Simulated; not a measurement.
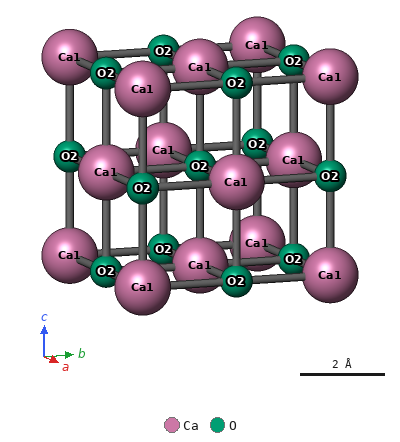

Figure 1. The input geometry (ball-and-stick view of the cell 4 times as large as that of the calculation, set on its symmetry axes, seen slightly off an axis; atoms are numbered from 1 in the order of the input). Near neighbours in the crystal (not all of them lie inside the picture): Ca has 6 O at 2.41 Å; O has 6 Ca at 2.41 Å.

# Field-gradient calculation, with input and output: CaO

CaO (Fm-3m, 2 atoms in the cell), computed with DFT, PBE, plane-wave PAW, default files, scalar-relativistic, no spin polarisation.

It belongs to a series of runs on one base structure; here: cutoff 300 eV at the relaxed positions. Figures and captions count atoms from 1; the log counts them from 0 in places.

**Input**
```yaml
crystal:
  lattice:
    - [0.0, 2.4065, 2.4065]
    - [2.4065, 0.0, 2.4065]
    - [2.4065, 2.4065, 0.0]
  atoms:
    - { symbol: Ca, position: [0.0, 0.0, 0.0] }
    - { symbol: O, position: [0.5, 0.5, 0.5] }
kpoints:
  mp_grid: { grid: [9, 9, 9] }
scf:
  occupations: { method: fermi_dirac, width: 0.02 }
hamiltonian:
  xc: pbe
  pseudopotentials: { kind: paw }
output:
  forces: true
  stress: true
  populations: true
  efg:
    quadrupole_moments_barn: { Ca: -0.0408, O: -0.02558 }
    contact_densities: true
basis:
  ecutwfc: 300
```

Launched with:
```bash
dft run input.yaml --threads 1 --pin off --max-ram 3072MiB --backend cpu --events-out ev --progress --plain --runs-dir out
```

**Log**
```
Warning: basis.ecutwfc = 300 eV is below the records' recommended 420 eV, and the density's cutoff is lower with it unless basis.ecutrho_ratio is high enough to keep the records' density cutoff: compare with a run at a higher cutoff
Engine: dft, aarch64-unknown-linux-gnu
Pseudopotentials: kind: paw
Pseudopotential: Ca, paw, valence charge 10, recommended cutoff 420 eV (normal), Ca.paw
Pseudopotential: O, paw, valence charge 6, recommended cutoff 420 eV (normal), O.paw
Functional definition: PBE
  parameter kappa = 0.804
  parameter beta = 0.06672455060314922
  exchange = pbe_x(kappa = kappa, mu = beta*pi^2/3)
  correlation = pbe_c(beta = beta)
Crystal: 2 atoms, lattice volume = 27.873 Å³
Basis set: ecut = 300 eV, 331 PW (Γ), exchange–correlation on 40×40×40 points (8 copies of the dense FFT grid, shifted against one another)
Bands: 12, of which v1, the nominal top of the filled ones, is band 8 counted from 1 (7 counted from 0)
Symmetry: 48 space group operations
Space group: Fm-3m (ITA 225), of the structure as read, at distance tolerance 3.0e-5 Å
k-points: 35 of 729
Non-local potential: Ca, projectors of the file, l = 0: 3, l = 1: 2, l = 2: 2
Non-local potential: O, projectors of the file, l = 0: 2, l = 1: 2, l = 2: 1
PAW form: soft (Blöchl's): semilocal exchange-correlation on the pseudo side does not see the compensation charge
PAW one-centre angular grid: Ca, 110 points (default); XC on 64 Gauss nodes
PAW one-centre angular grid: O, 110 points (default); XC on 64 Gauss nodes
Initial density: superposition of atomic densities (neutral atoms: chi_scale 0, normalization atom), corrected by the library's trained network
Initial wavefunctions: pseudopotential atomic-orbital guess
Functional: x = pbe(κ = 0.804, μ = 0.2195149727645171), c = pbe(β = 0.06672455060314922)
SCF iter   1: F=—  HF=-2387.271122 eV  |F-HF|=—  |Δ(HF+E_count)|=         —  Δρ=1.57e-2  dr2=1.91e-2  ethr=1.77e-3  ⟨swp⟩=8.0  Hψ=2997  notcnv=0
preconditioner: auto → none  [insulator: Δε(μ)=3.642 eV  Ē_g=18.088 eV  σ=0.020 eV  W_gap=1.00  n_scr=8 (ndim 8)  ℏωp=26.3 eV  f_vac=0.000  D(μ)=0.00/eV (n_scr^D=0)  ε∞_Penn≈3.1]
SCF iter   2: F=—  HF=-2387.270134 eV  |F-HF|=—  |Δ(HF+E_count)|=   9.88e-4  Δρ=5.64e-3  dr2=1.30e-3  ethr=1.19e-4  ⟨swp⟩=2.1  Hψ=922  notcnv=0
SCF iter   3: F=—  HF=-2387.271848 eV  |F-HF|=—  |Δ(HF+E_count)|=   1.71e-3  Δρ=1.51e-3  dr2=1.03e-4  ethr=8.15e-6  ⟨swp⟩=2.0  Hψ=698  notcnv=0
SCF iter   4: F=—  HF=-2387.272069 eV  |F-HF|=—  |Δ(HF+E_count)|=   2.20e-4  Δρ=1.28e-4  dr2=1.72e-6  ethr=6.45e-7  ⟨swp⟩=2.1  Hψ=566  notcnv=0
SCF iter   5: F=—  HF=-2387.272119 eV  |F-HF|=—  |Δ(HF+E_count)|=   5.05e-5  Δρ=2.72e-5  dr2=1.58e-7  ethr=1.08e-8  ⟨swp⟩=2.0  Hψ=690  notcnv=0
SCF iter   6: F=-2387.272119 eV  HF=-2387.272119 eV  |F-HF|=3.08e-9  |Δ(HF+E_count)|=   8.43e-8  Δρ=5.33e-6  dr2=2.48e-9  ethr=6.25e-10  ⟨swp⟩=4.1  Hψ=1277  notcnv=0
SCF 1 converged in 6 iterations: F = -2387.272119 eV  dr2 = 2.48e-9
  greatest PAW one-centre occupation: 0.995 electrons in one spin orbital (limit 2), on the Ca atom at site 0 (counted from 0), in its partial waves of l = 0
SCF converged after 6 iterations
Free energy (F): -2387.272119 eV
Harris-Foulkes:  -2387.272119 eV  (|F-HF|=3.08e-9)
Internal energy: -2387.272119 eV  (E = F + TS)
E sigma→0 (E₀):  -2387.272119 eV
Fermi energy:    9.497338 eV
--- Per-component energies (eV) ---
  E_band       = -101.941663
  E_kinetic    = 459.111465
  E_local      = -893.144506  (includes V_loc(G=0)·N_el)
  E_nonlocal   = 108.668829
  E_hartree    = 295.991685
  E_xc         = -214.129278
  E_vxc        = -269.430500  (∫ρ·V_xc dr)
  E_paw        = -1015.399073  (= ΣΔE_a)
  E_vpaw       = -99.138615  (= ΣTr[D̂ρ^β])
  E_aug_tail   = 0.008656  (compensation charges beyond the density's cutoff)
  E_ewald      = -1128.379897
  E_smearing   = -0.000000  (= −TS)
  E_closure    = 0.000000  (closes the sum)
  Σ components = -2387.272119   (vs F -2387.272119, Δ=0.00e0)
--- Forces (eV/Å), atoms counted from 1 ---
  atom   1  Ca    -0.00000000     0.00000000     0.00000000
  atom   2  O      0.00000000    -0.00000000    -0.00000000
  max |Σ_I F_I| component: 1.03e-29 eV/Å
--- Stress (GPa, compression-positive) ---
        0.999116      -0.000000      -0.000000
       -0.000000       0.999116       0.000000
       -0.000000      -0.000000       0.999116
  P = ⅓ Tr σ = 0.9991 GPa (9.991 kbar)
--- PAW observables at the nuclei: V_zz in 10²¹ V/m², potentials from the cell's mean, atoms counted from 1 ---
  atom   1  Ca V_zz =    +0.000000   η = 0.0000   by run symmetry: forbidden   C_q = -0.0000 MHz
            electrostatic potential = -2217.023278 V   contact ρ = 41253.892983 e/Å³
  atom   2  O  V_zz =    -0.000000   η = 0.0000   by run symmetry: forbidden   C_q = +0.0000 MHz
            electrostatic potential = -623.607467 V   contact ρ = 2156.871647 e/Å³
--- Band table (eV; the first three rows and the last of 35) ---
  k-point 0: bands = ["-30.0134", "-10.7774", "-10.7774", "-10.7774", "-7.9451", "7.6322", "7.6322", "7.6322", "12.3234", "13.8878", "13.8878", "13.8878"]
  k-point 1: bands = ["-30.0016", "-10.9455", "-10.7835", "-10.7835", "-7.7693", "7.2152", "7.4692", "7.4692", "12.8773", "13.8475", "14.0962", "14.0962"]
  k-point 2: bands = ["-29.9717", "-11.3069", "-10.7987", "-10.7987", "-7.3870", "6.3673", "7.1005", "7.1005", "13.8382", "14.1714", "14.6623", "14.6623"]
  k-point 34: bands = ["-29.8840", "-11.3378", "-11.1450", "-11.0780", "-7.3105", "6.2529", "6.5924", "6.6748", "13.5617", "14.4699", "16.0587", "17.0720"]
--- Löwdin populations: 2 sites ---
  site symbol       q [e]
     0     Ca      8.3499
     1      O      7.3501
  spilling = 0.018750 (of n_electrons = 16.000000)
```

**File populations.tsv**
```
# site	symbol	l	j	q
# orbitals = lowdin
# n_electrons = 16.000000
# spilling = 0.018750
0	Ca	0_3S	-	1.977730
0	Ca	0_4S	-	0.387922
0	Ca	1_3P	-	5.984247
1	O	0_2S	-	1.871885
1	O	1_2P	-	5.478214
```

**Key numbers**

| quantity | value |
| --- | --- |
| outcome | converged |
| space group (tolerance 0.01 Å) | Fm-3m (225) |
| electrons treated | 16 |
| free energy | −2387.2721 eV |
| Fermi energy | 9.497 eV |
| gap on the k-point mesh | 3.74 eV |
| pressure | 1.00 GPa |
| field gradient V_zz (10²¹ V/m²) | zero at all sites |
| largest force (length of the vector) | under 0.001 eV/Å |
| hardware | 1 thread of Arm Neoverse N1, 24 GiB of memory available, shared host |
| wall time | 2.5 s |
| peak memory | 0.29 GiB |

The program warns: the cutoff is below the recommended one.
